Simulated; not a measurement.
## Molecular dynamics, with input and output: CH$_{6}$BGaO$_{2}$ (part 1 of 2)

The run: molecular dynamics of CH$_{6}$BGaO$_{2}$. Method and program: RKS PBE-d3bjatm/def2-SVP.

The geometry comes from this level: PBE0-D4/def2-TZVP. Figures and captions count atoms from 1; the log counts them from 0 in places.

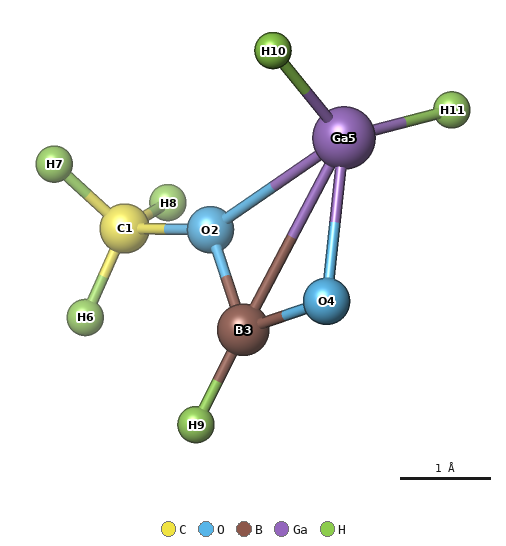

Fig. 1: The starting structure (ball-and-stick view, seen at a tilt; atoms are numbered from 1 in the order of the input). Sticks mark near contacts. Bond lengths as drawn: B–Ga 2.46 Å, B–H 1.20 Å, B–O 1.32 to 1.41 Å, C–H 1.09 Å, C–O 1.41 Å, Ga–H 1.56 Å and Ga–O 1.89 to 2.19 Å.

### Results in brief

| quantity | value |
| --- | --- |
| outcome | finished |
| mean temperature over the second half | 347 K |
| trajectory | 20 steps, 10 fs |
| ensemble | nvt_langevin |
| temperature in the input | 700 K |
| time step | 0.5 fs |
| potential energy (last step) | −58259.3882 eV |
| mean-field energy (last step) | −58259.1941 eV |
| dispersion energy (last step) | −0.1941 eV |
| SCF solution under orbital rotations (last step) | stable |
| largest force (length of the vector) (last step) | 3.140 eV/Å |
| dipole moment (last step) | 2.74 D |
| hardware | 4 threads of Arm Neoverse V1, 23 GiB of memory available, shared host |
| wall time | 30 s (CPU time 1.9 min) |
| peak memory | 0.46 GiB |

### Remarks

So short a trajectory is not equilibrated. The logged temperature at the start can lie below the typed one, since it is counted over all degrees of freedom. The mean temperature stays far from the 700 K of the thermostat over the second half: the run isn't equilibrated.

### Input file
```yaml
crystal:
  periodic: [false, false, false]
  atoms:
    - {symbol: C, position_ang: [-1.559673, -0.268328, 0.440723]}
    - {symbol: O, position_ang: [-0.210008, -0.034629, 0.090440]}
    - {symbol: B, position_ang: [0.881363, 0.067087, 0.984645]}
    - {symbol: O, position_ang: [2.013460, 0.282098, 0.338649]}
    - {symbol: Ga, position_ang: [1.334923, 0.301300, -1.420211]}
    - {symbol: H, position_ang: [-1.651910, -0.353037, 1.525353]}
    - {symbol: H, position_ang: [-2.175446, 0.561437, 0.089255]}
    - {symbol: H, position_ang: [-1.901185, -1.194704, -0.024595]}
    - {symbol: H, position_ang: [0.696390, -0.042056, 2.162849]}
    - {symbol: H, position_ang: [1.079042, 1.728340, -1.997910]}
    - {symbol: H, position_ang: [1.493055, -1.047510, -2.189198]}
basis:
  gaussian: {orbitals: def2-SVP}
hamiltonian: {xc: {name: PBE}, dispersion: d3bjatm}
md: {timestep: 0.5 fs, n_steps: 20, ensemble: nvt_langevin, temperature: 700, initial_velocities: maxwell_boltzmann, friction: 0.01, seed: 724}
```

Launch command:
```bash
dft run in.yaml --threads 4 --pin off --events-out ev --progress --plain --max-ram 10444MiB
```

### Log
```
Functional definition: PBE
  name "PBE"
  cite "Perdew, Burke & Ernzerhof, Phys. Rev. Lett. 77, 3865 (1996) doi:10.1103/PhysRevLett.77.3865"
  parent pbe
  parameter kappa = 0.804
  parameter beta = 0.06672455060314922
  exchange = pbe_x(kappa = kappa, mu = beta*pi^2/3)
  correlation = pbe_c(beta = beta)
1301 factors; their error is unknown
mean field evaluation 1: about -58249.7928 eV, gradient 7.3e1 eV
mean field evaluation 2: about -58205.4503 eV, gradient 1.6e2 eV
mean field evaluation 4: about -58259.2600 eV, gradient 1.6e1 eV
mean field evaluation 8: about -58259.7060 eV, gradient 3.1e-1 eV
mean field evaluation 16: about -58259.6624 eV, gradient 1.5e-3 eV
mean field -58259.66243247 eV, -2141.0031045759 hartree, gradient 1.6e-5 eV, S^2 0.000000; 0 other end points of the search recorded, 0 dependent functions left out
the calculation of the forces begins
reference -58259.66247638 eV, -2141.0031061894 hartree; 32, 32 occupied and 86, 86 virtual orbitals, 1301 factors
md step     0: t =     0.00 fs  T =   636.4 K  F+E_penalty+E_count = -58259.85757754 eV  E_kin = 0.904820 eV  (29 SCF iters)
these checks for a lower state are left out or cut short: starts, cluster_reference, orbital_swaps, neighbouring_geometries, increment
1301 factors; their error is unknown
mean field -58259.63644562 eV, -2141.0021495764 hartree, gradient 1.2e-5 eV, S^2 0.000000; 0 other end points of the search recorded, 0 dependent functions left out
[... from here on the field's lines of each further geometry are left out, up to the last ...]
md step     1: t =     0.50 fs  T =   597.5 K  F+E_penalty+E_count = -58259.83159381 eV  E_kin = 0.849588 eV  (31 SCF iters, 3 dispersion substeps)
md step     2: t =     1.00 fs  T =   544.4 K  F+E_penalty+E_count = -58259.75508567 eV  E_kin = 0.773994 eV  (31 SCF iters, 3 dispersion substeps)
md step     3: t =     1.50 fs  T =   444.9 K  F+E_penalty+E_count = -58259.65043237 eV  E_kin = 0.632597 eV  (31 SCF iters, 3 dispersion substeps)
md step     4: t =     2.00 fs  T =   380.0 K  F+E_penalty+E_count = -58259.54714915 eV  E_kin = 0.540335 eV  (31 SCF iters, 3 dispersion substeps)
md step     5: t =     2.50 fs  T =   329.1 K  F+E_penalty+E_count = -58259.46525609 eV  E_kin = 0.467995 eV  (30 SCF iters, 3 dispersion substeps)
md step     6: t =     3.00 fs  T =   288.8 K  F+E_penalty+E_count = -58259.42081921 eV  E_kin = 0.410596 eV  (31 SCF iters, 3 dispersion substeps)
md step     7: t =     3.50 fs  T =   292.8 K  F+E_penalty+E_count = -58259.41773637 eV  E_kin = 0.416270 eV  (31 SCF iters, 3 dispersion substeps)
md step     8: t =     4.00 fs  T =   325.8 K  F+E_penalty+E_count = -58259.44853259 eV  E_kin = 0.463312 eV  (31 SCF iters, 3 dispersion substeps)
md step     9: t =     4.50 fs  T =   359.8 K  F+E_penalty+E_count = -58259.49300031 eV  E_kin = 0.511581 eV  (31 SCF iters, 3 dispersion substeps)
md step    10: t =     5.00 fs  T =   397.2 K  F+E_penalty+E_count = -58259.53468067 eV  E_kin = 0.564692 eV  (31 SCF iters, 3 dispersion substeps)
md step    11: t =     5.50 fs  T =   427.2 K  F+E_penalty+E_count = -58259.56515776 eV  E_kin = 0.607350 eV  (31 SCF iters, 3 dispersion substeps)
md step    12: t =     6.00 fs  T =   401.7 K  F+E_penalty+E_count = -58259.58071184 eV  E_kin = 0.571177 eV  (31 SCF iters, 3 dispersion substeps)
md step    13: t =     6.50 fs  T =   406.9 K  F+E_penalty+E_count = -58259.58018504 eV  E_kin = 0.578594 eV  (31 SCF iters, 3 dispersion substeps)
md step    14: t =     7.00 fs  T =   396.4 K  F+E_penalty+E_count = -58259.56341894 eV  E_kin = 0.563602 eV  (31 SCF iters, 3 dispersion substeps)
md step    15: t =     7.50 fs  T =   354.4 K  F+E_penalty+E_count = -58259.53046705 eV  E_kin = 0.503887 eV  (31 SCF iters, 3 dispersion substeps)
md step    16: t =     8.00 fs  T =   335.1 K  F+E_penalty+E_count = -58259.48232917 eV  E_kin = 0.476533 eV  (31 SCF iters, 3 dispersion substeps)
md step    17: t =     8.50 fs  T =   304.4 K  F+E_penalty+E_count = -58259.43123216 eV  E_kin = 0.432773 eV  (31 SCF iters, 3 dispersion substeps)
md step    18: t =     9.00 fs  T =   263.5 K  F+E_penalty+E_count = -58259.39205030 eV  E_kin = 0.374657 eV  (30 SCF iters, 3 dispersion substeps)
md step    19: t =     9.50 fs  T =   253.4 K  F+E_penalty+E_count = -58259.37531380 eV  E_kin = 0.360259 eV  (31 SCF iters, 3 dispersion substeps)
the calculation of the forces begins
reference -58259.19410130 eV, -2140.9858937229 hartree; 32, 32 occupied and 86, 86 virtual orbitals, 1301 factors
1301 factors; their error is unknown
mean field evaluation 192: about -58259.2429 eV, gradient 2.2e-2 eV
mean field -58259.19405745 eV, -2140.9858921111 hartree, gradient 1.7e-5 eV, S^2 0.000000; 1 other end points of the search recorded, 0 dependent functions left out
the calculation of the forces begins
reference -58259.19410130 eV, -2140.9858937229 hartree; 32, 32 occupied and 86, 86 virtual orbitals, 1301 factors
md step    20: t =    10.00 fs  T =   271.8 K  F+E_penalty+E_count = -58259.38817500 eV  E_kin = 0.386426 eV  (30 SCF iters, 3 dispersion substeps)
```

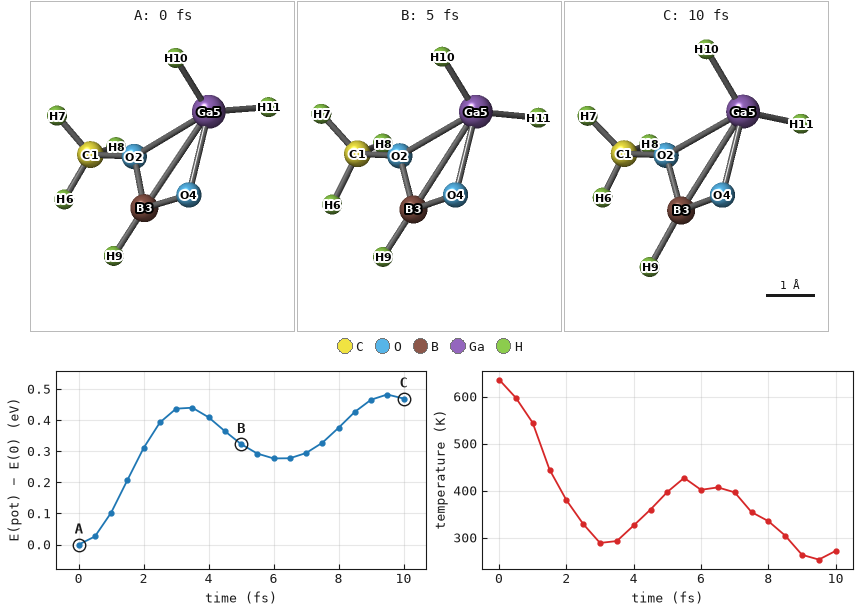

Fig. 2: Frames of the molecular dynamics (ball-and-stick, seen at a tilt) above the curves, on which the letters mark them. The trajectory kept here has 21 frames over 10 fs. The temperature starts at 636 K, ranges from 253 to 636 K and averages 347 K over the second half. The potential energy ends 0.469 eV above its first value. After an unweighted best fit of the last frame on the first, the root-mean-square displacement is 0.16 Å, and H11 has moved furthest (0.28 Å).

```
Total energy: -58259.38821885 eV, -2140.9930274112 hartree
Atom 0 at    -1.582502    -0.282348     0.420480 Å, force     0.338852     0.849041    -2.273299 eV/Å
Atom 1 at    -0.233497     0.017086     0.084703 Å, force     0.653513    -0.108785     0.531858 eV/Å
Atom 2 at     0.921245     0.028338     0.988871 Å, force    -1.106566     0.356305     1.875167 eV/Å
Atom 3 at     2.025789     0.340705     0.337468 Å, force     0.396764     0.089183     0.050061 eV/Å
Atom 4 at     1.332176     0.291467    -1.437293 Å, force    -0.681389     0.121862    -0.333338 eV/Å
Atom 5 at    -1.640589    -0.427441     1.439198 Å, force    -0.320461    -0.320072     3.107094 eV/Å
Atom 6 at    -2.289806     0.511378     0.106330 Å, force     0.247097     0.272058     0.008381 eV/Å
Atom 7 at    -1.921148    -1.187249    -0.062163 Å, force    -0.104802    -0.939391    -0.571800 eV/Å
Atom 8 at     0.793779    -0.111020     2.340775 Å, force     0.026419     0.042483    -2.329188 eV/Å
Atom 9 at     0.794580     1.640380    -2.170332 Å, force     0.493998    -0.547927     0.283532 eV/Å
Atom 10 at     1.560267    -1.212665    -1.862805 Å, force     0.056574     0.185244    -0.348470 eV/Å
Dipole moment:    -0.554572    -0.078252    -0.112269 e Å
```

### Trajectory as extended XYZ (Å, eV, eV/Å), 21 frames, from step=0 to step=20
```
11
Properties=species:S:1:pos:R:3:forces:R:3 step=0 time_fs=0.0 energy=-58259.85758 temperature=636.4
C    -1.5597   -0.2683    0.4407    0.2724   0.0514  -0.1222
O    -0.2100   -0.0346    0.0904   -0.0716   0.0041  -0.2001
B     0.8814    0.0671    0.9846   -0.0639  -0.0140   0.0850
O     2.0135    0.2821    0.3386    0.7079   0.0961   0.1505
Ga    1.3349    0.3013   -1.4202   -0.0934   0.0145  -0.4073
H    -1.6519   -0.3530    1.5254   -0.0757  -0.0484   0.5615
H    -2.1754    0.5614    0.0893   -0.3840   0.4230  -0.1752
H    -1.9012   -1.1947   -0.0246   -0.2417  -0.4938  -0.2342
H     0.6964   -0.0421    2.1628   -0.0604  -0.0429   0.4726
H     1.0790    1.7283   -1.9979   -0.0191   0.1646  -0.0545
H     1.4931   -1.0475   -2.1892    0.0295  -0.1546  -0.0762
11
Properties=species:S:1:pos:R:3:forces:R:3 step=1 time_fs=0.5 energy=-58259.83159 temperature=597.5
C    -1.5601   -0.2680    0.4383    0.0926  -0.1309   0.6034
O    -0.2129   -0.0308    0.0911    0.0332   0.0210  -0.1850
B     0.8858    0.0642    0.9862   -0.1463   0.0869  -0.7269
O     2.0135    0.2840    0.3386    0.7848   0.1036   0.0906
Ga    1.3350    0.3012   -1.4202   -0.0664  -0.3904  -0.3867
H    -1.6533   -0.3638    1.5477   -0.0341   0.0368  -0.2631
H    -2.1899    0.5533    0.0863   -0.2986   0.4412  -0.1125
H    -1.9080   -1.1937   -0.0322   -0.1535  -0.4350  -0.1644
H     0.7039   -0.0398    2.1326   -0.1807  -0.1372   1.3060
H     1.0684    1.7076   -1.9980   -0.0462   0.3860  -0.1552
H     1.4974   -1.0718   -2.1723    0.0152   0.0180  -0.0062
11
Properties=species:S:1:pos:R:3:forces:R:3 step=2 time_fs=1.0 energy=-58259.75509 temperature=544.4
C    -1.5607   -0.2681    0.4359   -0.0619  -0.3376   1.1732
O    -0.2156   -0.0271    0.0921    0.1255   0.0361  -0.1786
B     0.8905    0.0616    0.9877   -0.2312   0.1810  -1.5590
O     2.0132    0.2859    0.3384    0.8813   0.1174   0.0242
Ga    1.3347    0.3011   -1.4202   -0.0359  -0.8033  -0.3690
H    -1.6526   -0.3754    1.5691   -0.0153   0.1168  -0.9387
H    -2.2033    0.5459    0.0847   -0.2198   0.4543  -0.0536
H    -1.9147   -1.1944   -0.0402   -0.0573  -0.3393  -0.0791
H     0.7115   -0.0381    2.1057   -0.3082  -0.2310   2.1675
H     1.0579    1.6882   -1.9992   -0.0756   0.5974  -0.2544
H     1.5013   -1.0973   -2.1569   -0.0016   0.2082   0.0675
11
Properties=species:S:1:pos:R:3:forces:R:3 step=3 time_fs=1.5 energy=-58259.65043 temperature=444.9
C    -1.5613   -0.2684    0.4338   -0.2014  -0.5413   1.5847
O    -0.2180   -0.0234    0.0932    0.1956   0.0482  -0.1823
B     0.8952    0.0598    0.9889   -0.3387   0.2563  -2.2751
O     2.0126    0.2878    0.3381    1.0033   0.1393  -0.0507
Ga    1.3344    0.3010   -1.4205   -0.0079  -1.1892  -0.3519
H    -1.6500   -0.3857    1.5882   -0.0172   0.1824  -1.4634
H    -2.2162    0.5395    0.0840   -0.1362   0.4524   0.0019
H    -1.9214   -1.1964   -0.0482    0.0464  -0.2141   0.0202
H     0.7181   -0.0368    2.0847   -0.4222  -0.3130   2.9272
H     1.0472    1.6716   -2.0008   -0.1027   0.7784  -0.3445
H     1.5051   -1.1235   -2.1413   -0.0190   0.4005   0.1337
11
Properties=species:S:1:pos:R:3:forces:R:3 step=4 time_fs=2.0 energy=-58259.54715 temperature=380.0
C    -1.5620   -0.2684    0.4321   -0.3196  -0.7346   1.8610
O    -0.2200   -0.0199    0.0942    0.2309   0.0528  -0.1920
B     0.8996    0.0581    0.9893   -0.4666   0.3082  -2.7282
O     2.0121    0.2898    0.3379    1.1291   0.1638  -0.1322
Ga    1.3340    0.3009   -1.4209    0.0211  -1.5377  -0.3312
H    -1.6468   -0.3950    1.6039   -0.0300   0.2396  -1.8467
H    -2.2287    0.5331    0.0833   -0.0541   0.4545   0.0527
H    -1.9287   -1.1984   -0.0554    0.1534  -0.0905   0.1150
H     0.7236   -0.0355    2.0714   -0.5007  -0.3711   3.4388
H     1.0350    1.6567   -2.0030   -0.1277   0.9326  -0.4251
H     1.5095   -1.1493   -2.1257   -0.0359   0.5825   0.1881
11
Properties=species:S:1:pos:R:3:forces:R:3 step=5 time_fs=2.5 energy=-58259.46526 temperature=329.1
C    -1.5627   -0.2679    0.4306   -0.4390  -0.9602   2.0133
O    -0.2218   -0.0168    0.0949    0.2567   0.0581  -0.1962
B     0.9036    0.0562    0.9893   -0.6240   0.3336  -2.8761
O     2.0116    0.2917    0.3379    1.2465   0.1879  -0.2162
Ga    1.3335    0.3006   -1.4215    0.0496  -1.8454  -0.3098
H    -1.6436   -0.4045    1.6159   -0.0484   0.2973  -2.1174
H    -2.2405    0.5274    0.0820    0.0261   0.4535   0.1016
H    -1.9360   -1.2016   -0.0619    0.2667   0.0655   0.2176
H     0.7283   -0.0359    2.0662   -0.5327  -0.4023   3.6424
H     1.0216    1.6434   -2.0058   -0.1491   1.0559  -0.4937
H     1.5138   -1.1748   -2.1110   -0.0523   0.7560   0.2346
```
